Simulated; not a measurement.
System: GdPd3, space group Pm-3m.

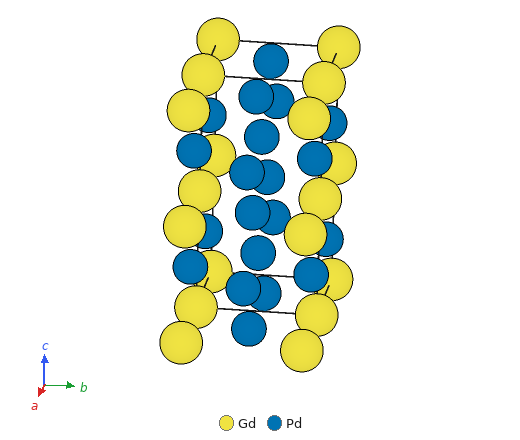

The structure (gadolinium yellow, palladium blue). 2×1×1 cells are drawn. Some periodic images of atoms are drawn too.

```xyz
8
Lattice="4.0800 0.0000 0.0000 0.0000 4.0800 0.0000 0.0000 0.0000 8.1600" Properties=species:S:1:pos:R:3 pbc="T T T"
Gd    0.0000    0.0000    0.0000
Gd    0.0000    0.0000    4.0800
Pd    0.0000    2.0400    2.0400
Pd    0.0000    2.0400    6.1200
Pd    2.0400    0.0000    2.0400
Pd    2.0400    0.0000    6.1200
Pd    2.0400    2.0400    0.0000
Pd    2.0400    2.0400    4.0800
```

Computed with an electronic-structure code: PBEsol with U = 6 eV on Gd f; plane-wave spin-polarised DFT, collinear, default PAW files, self-consistent single point. Run with cutoff 420 eV, 10×10×5 k-mesh, Fermi-Dirac occupations, smearing width 0.05 eV, search for lower states off, initial order antiferro q=(0,0,1/2) +-, supercell matrix ([1, 0, 0], [0, 1, 0], [0, 0, 2]), start orbitals atoms, starting moments 7 -7 0 0 0 0 0 0 μB. Functional: PBEsol with U = 6 eV on Gd f. The cell is a database entry; whether it is the phase that this substance takes at low temperature was not checked, so the results belong to this structure alone. The program's own search for lower states was off in the run that this rests on. The 4f shell is half filled, so it carries no orbital moment to first order.

The database entry behind the starting cell differs from later determinations by our own check (about 0.3 % short), so it need not match the best structure at ambient conditions.

What does the calculation give for the site moment?

By Hund's rule a half-filled 4f shell holds seven parallel spins, so Gd carries about 7 μB. Opposed moments of equal size cancel, so the cell has no net moment. Symmetry leaves 3 kinds of site among the 8 atoms, and equivalent atoms carry values of equal size. Of the site moment by atom, the largest in size is 7.02 μB, on Gd1.

Site moment by atom:

| atom | site moment (μB) |
| --- | --- |
| Gd1 | 7.02 |
| Gd2 | -7.02 |
| Pd3 | 0.00 |
| Pd4 | 0.00 |
| Pd5 | 0.00 |
| Pd6 | 0.00 |
| Pd7 | -0.01 |
| Pd8 | 0.01 |

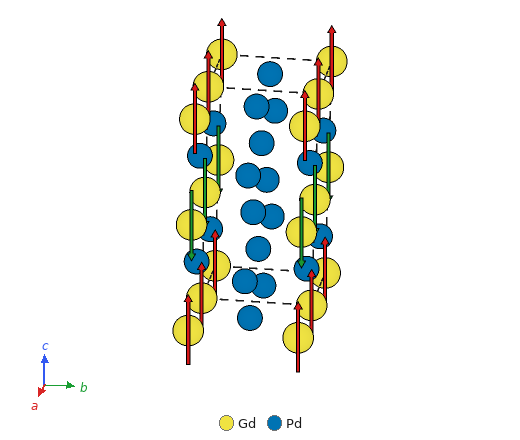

Site moment as arrows, the longest 7.02 μB. Up and down stand for the sign. Arrows give size and sign along the axis of quantisation, drawn up and down the page. The two directions have two colours. 2×1×1 cells are drawn.

Cost of the run (SCF, PBEsol+U, spin-polarised, GdPd3, 8 atoms, k-mesh 10×10×5, cutoff 420 eV): 45 s of wall time on 4 threads of Arm Neoverse N1, shared host.

[Logs and program files are shortened in this print: banners, set-up blocks, solver, clock and traceback lines can be left out without a mark of their own.]

[Logs are printed without paths, hosts, clocks, repeated set-up lines and the standing remarks that a program may print on its own settings, such as how far it seeks lower states.]

[Hosts, paths, dates, database ids (printed as entryN), source tags and the programs' standing remarks are cut or masked in the printed files.]

[Where a cell is said to come from a database of computed structures, the database is the Materials Project.]
